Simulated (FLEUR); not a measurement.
## Energy of Os along an even scaling of the cell

System: Os (2 atoms in the cell).
Method: Kohn-Sham DFT of a periodic cell, PBE, all-electron, no spin polarisation (FLEUR MaX-R8.1 (later development tree)).

The 7 runs differ only in the geometry, by an even scaling of the cell at fixed fractional positions. The structure derives from an entry of the Crystallography Open Database.

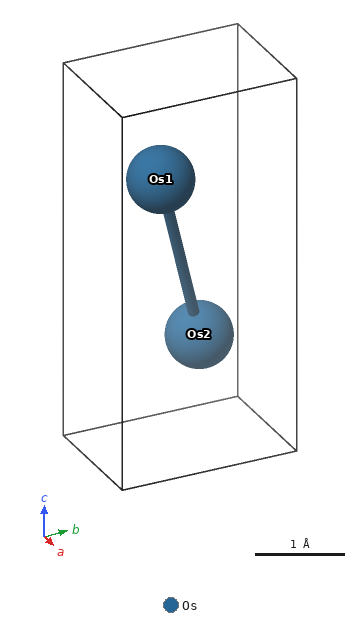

Figure 1. The structure of run 4 (ball-and-stick view of the cell of the calculation, seen slightly off an axis; atoms are numbered from 1 in the order of the input).

**Input of run 4**
```
<?xml version="1.0" encoding="UTF-8" standalone="no"?>
<fleurInput fleurInputVersion="0.39">
   <comment>
      Os                                                                                                  
   </comment>
   <calculationSetup>
      <cutoffs Kmax="4.32" Gmax="13.4" GmaxXC="13.4" numbands="0"/>
      <scfLoop itmax="60" minDistance="0.00001" maxIterBroyd="15" imix="Anderson" alpha="0.05" precondParam="0.0" spinf="2.0" sdNocoIR="T"/>
      <coreElectrons ctail="T" frcor="F" kcrel="0" coretail_lmax="0"/>
      <xcFunctional name="pbe" relativisticCorrections="F"/>
      <magnetism jspins="1"/>
      <soc l_soc="F" theta="0.0" phi="0.0" spav="F"/>
      <expertModes spex="0" secvar="F"/>
      <geometryOptimization l_f="T" forcealpha="1.0" forcemix="BFGS" epsdisp="0.0005" epsforce="0.0002"/>
      <ldaU l_linMix="F" mixParam="0.05" spinf="1.0"/>
   </calculationSetup>
   <cell>
      <bzIntegration valenceElectrons="60.0" mode="hist" fermiSmearingEnergy="0.00183747">
         <kPointListSelection listName="default-1"/>
         <!-- k-points included here -->
         <xi:include xmlns:xi="http://www.w3.org/2001/XInclude" href="kpts.xml"> </xi:include>
      </bzIntegration>
      <!-- symmetry operations included here -->
      <xi:include xmlns:xi="http://www.w3.org/2001/XInclude" href="sym.xml"> </xi:include>
      <bulkLattice scale="1.0">
         <bravaisMatrix>
            <row-1>    5.1667001972688604     0.0000000000000000     0.0000000000000000</row-1>
            <row-2>   -2.5833500986344302     4.4744936245974056     0.0000000000000000</row-2>
            <row-3>    0.0000000000000000     0.0000000000000000     8.1630499404346200</row-3>
         </bravaisMatrix>
      </bulkLattice>
   </cell>
   <atomSpecies>
      <species name="Osmium (Os)" element="Os" atomicNumber="76">
         <mtSphere radius="2.27" gridPoints="773" logIncrement="0.017"/>
         <atomicCutoffs lmax="9" lnonsphr="7"/>
         <electronConfig flipSpins="F">
            <coreConfig>(1s1/2) (2s1/2) (2p1/2) (2p3/2) (3s1/2) (3p1/2) (3p3/2) (4s1/2) (3d3/2) (3d5/2) (4p1/2) (4p3/2) (4d3/2) (4d5/2)</coreConfig>
            <valenceConfig>(5s1/2) (5p1/2) (5p3/2) (6s1/2) (4f5/2) (4f7/2) (5d3/2) (5d5/2)</valenceConfig>
            <stateOccupation state="(5d3/2)" spinUp="1.200000" spinDown="1.200000"/>
            <stateOccupation state="(5d5/2)" spinUp="1.800000" spinDown="1.800000"/>
         </electronConfig>
         <energyParameters s="6" p="6" d="5" f="5"/>
         <lo type="SCLO" l="0" n="5" eDeriv="0"/>
         <lo type="SCLO" l="1" n="5" eDeriv="0"/>
         <lo type="SCLO" l="1" n="5" eDeriv="1"/>
         <lo type="SCLO" l="3" n="4" eDeriv="0"/>
         <lo type="SCLO" l="3" n="4" eDeriv="1"/>
         <lo type="SCLO" l="2" n="5" eDeriv="2"/>
      </species>
   </atomSpecies>
   <atomGroups>
      <atomGroup species="Osmium (Os)">
         <relPos label="                   1">-1.000/3.000 1.000/3.000 -1.000/4.000</relPos>
         <relPos label="                   2">1.000/3.000 -1.000/3.000 1.000/4.000</relPos>
         <force calculate="T" relaxXYZ="TTT"/>
      </atomGroup>
   </atomGroups>
   <output dos="F" band="F" slice="F">
      <checks vchk="F" cdinf="F"/>
      <bandDOS minEnergy="-.5*Htr" maxEnergy="0.5*Htr" sigma="0.015" storeEVData="T"/>
      <vacuumDOS vacdos="F" integ="F" star="F" nstars="0" locx1="0.0" locy1="0.0" locx2="0.0" locy2="0.0" nstm="0" tworkf="0.0"/>
      <unfoldingBand unfoldBand="F" supercellX="1" supercellY="1" supercellZ="1"/>
      <plotting iplot="0" polar="F">
         <plot TwoD="T" vec1="  1.0  0.0  0.0" vec2="  0.0  1.0  0.0" vec3="  0.0  0.0  1.0" zero="  0.0  0.0  0.0" file="plot"/>
      </plotting>
      <chargeDensitySlicing numkpt="0" minEigenval="0.0" maxEigenval="0.0" nnne="0" pallst="F"/>
      <specialOutput eonly="F"/>
      <moessbauerParams electricFieldGradient="T" isomerShift="T" coreHyperfine="T" valenceHyperfine="T"/>
      <magneticCircularDichroism mcd="F" energyLo="-10.0" energyUp="0.0"/>
   </output>
  <!-- We include the file relax.xml here to enable relaxations (see documentation) -->
  <xi:include xmlns:xi="http://www.w3.org/2001/XInclude" href="relax.xml"> <xi:fallback/> </xi:include>
</fleurInput>
```

Command:
```bash
inpgen -f crystal.txt -profile fastHighL; fleur_MPI
```

Run 3 has the same physical settings and fractional positions; its lattice vectors (Å) are:
```
   2.715750    0.000000    0.000000
  -1.357875    2.351908    0.000000
   0.000000    0.000000    4.290708
```

**Results, with one run withheld**

| run | volume per atom (Å³) | free energy per atom, from the lowest run given (meV) |
| --- | --- | --- |
| 1 | 13.143 | 132.56 |
| 2 | 13.423 | 72.59 |
| 3 | 13.703 | ? |
| 4 | 13.982 | 8.16 |
| 5 | 14.262 | 0.00 |
| 6 | 14.542 | 5.43 |
| 7 | 14.821 | 23.19 |

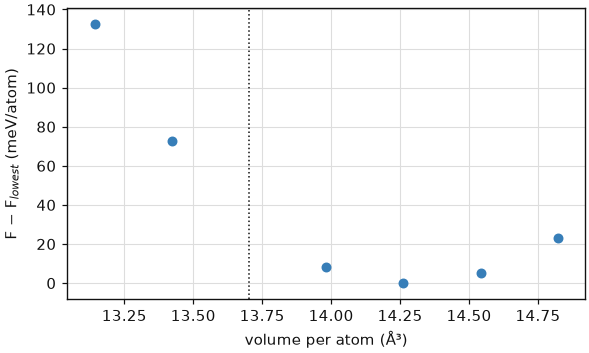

Figure 2. Free energy per atom of the runs given; the dotted line marks run 3.

Estimate the energy of run 3 from the others.

A cubic polynomial in V^(−2/3) (the Birch–Murnaghan form), fitted to the 6 runs given, misses them by at most 0.06 meV per atom. With x = V^(−2/3) − 0.17209 Å⁻², it reads F = 6.8449 + 6227.9 x + 1.4013e+06 x² + 2.5852e+06 x³ (meV per atom). At run 3 it gives 31.77 meV per atom, and the run itself gives 31.79. The fit has its minimum at 14.285 Å³ per atom, where V d²F/dV² gives 398 GPa. Cell shape and fractional positions are held, so this is the stiffness under even scaling; the relaxed bulk modulus wasn't computed.

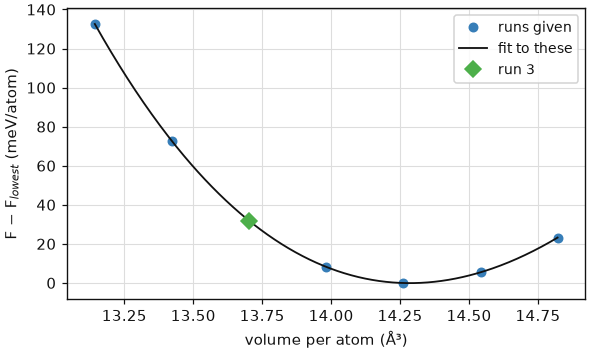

Figure 3. The fit and the withheld run.

**Output (run 3)**
```
Welcome to FLEUR        (www.flapw.de)
      MaX-Release 8.1          (www.max-centre.eu)

 ========== k-point set info ==========
 Selected k-point list: default-1
 k-point list type: mesh
 11 x 11 x 6
 Number of k points: 64

 ------------Calculation Setup---------------------------
 Number of MPI-tasks      :            1
 Number of PE/node        :            1
 Number of OMP-threads    :            1
 Most efficient MPI parallelization for:
           1           2           4           8          16          32          64
 Additional eigenvalue parallelization possible
 Number of basis functions:          348
 Approximate size of matrices (H+S) per k-point:         0.002 GB
 --------------------------------------------------------

 Iteration:     1   Distance:      15.72069967 me/bohr^3

 Iteration:     2   Distance:      14.28931789 me/bohr^3

 Iteration:     3   Distance:       6.06915041 me/bohr^3

 Iteration:     4   Distance:       1.53455536 me/bohr^3

 Iteration:     5   Distance:       1.34638478 me/bohr^3

 Iteration:     6   Distance:       0.14819572 me/bohr^3

 Iteration:     7   Distance:       0.14388665 me/bohr^3

 Iteration:     8   Distance:       0.01663017 me/bohr^3

 Iteration:     9   Distance:       0.00481971 me/bohr^3

 Iteration:    10   Distance:       0.00341338 me/bohr^3

 Iteration:    11   Distance:       0.00048821 me/bohr^3

 Iteration:    12   Distance:       0.00010514 me/bohr^3

 Iteration:    13   Distance:       0.00003363 me/bohr^3

 Iteration:    14   Distance:       0.00000378 me/bohr^3

 ********************************************************************
 Run finished successfully
 Stop message:
   all done
 ********************************************************************
```

Notes: Spin–orbit coupling is left out, which matters for Os.

Wall-clock times with 2 atoms in the input: PBE equation of state (6 runs), 32 to 39 s each; PBE single point, 67 s. They ran on one thread of Arm Neoverse V1. The times give a sense of scale, and aren't a controlled comparison. The hosts were shared with other jobs.
